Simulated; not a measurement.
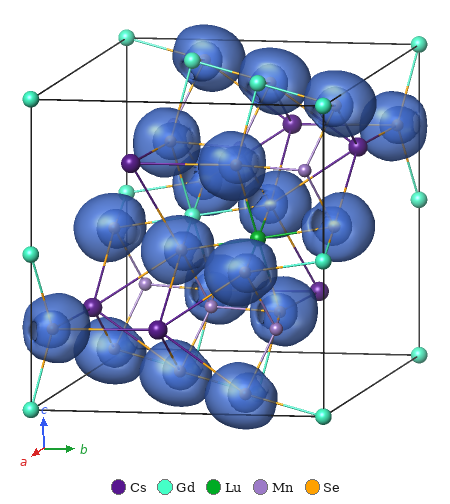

The picture shows: Cs$_{6}$Gd$_{5}$LuMn$_{6}$Se$_{18}$. Isosurface of the ELF at 0.75 (blue), seen slightly off an axis. Only the valence region is drawn (cores and ρ < 0.01 e/Å³ removed). Sticks mark near contacts.

Hubbard U of 6 eV on Gd f and 3.9 eV on Mn d only; spin-polarised.

Computed with DFT PBE+U, scalar-relativistic, plane waves, PAW.

In a PAW calculation such maps are meaningful between the atoms, not at the nuclei.

### Describe the localisation domains.

The ELF exceeds this value in 18 regions wrapped around Se (the valence shell of each), counted in one cell of 36 atoms. Any copies at cell faces, edges or corners count once.

Values along some short contacts:
Mn–Se (2.54 Å): the ELF is about 0.50 at the midpoint. Lu–Se (2.86 Å): the ELF is about 0.40 at the midpoint.

The PBE+U cell relaxation behind this (36 atoms in its input) took 5.1 min (wall time) on 8 threads of AMD EPYC 9R45 (Zen 5), with a peak memory of 11 GiB. The host was shared with other jobs. The program was a development build.
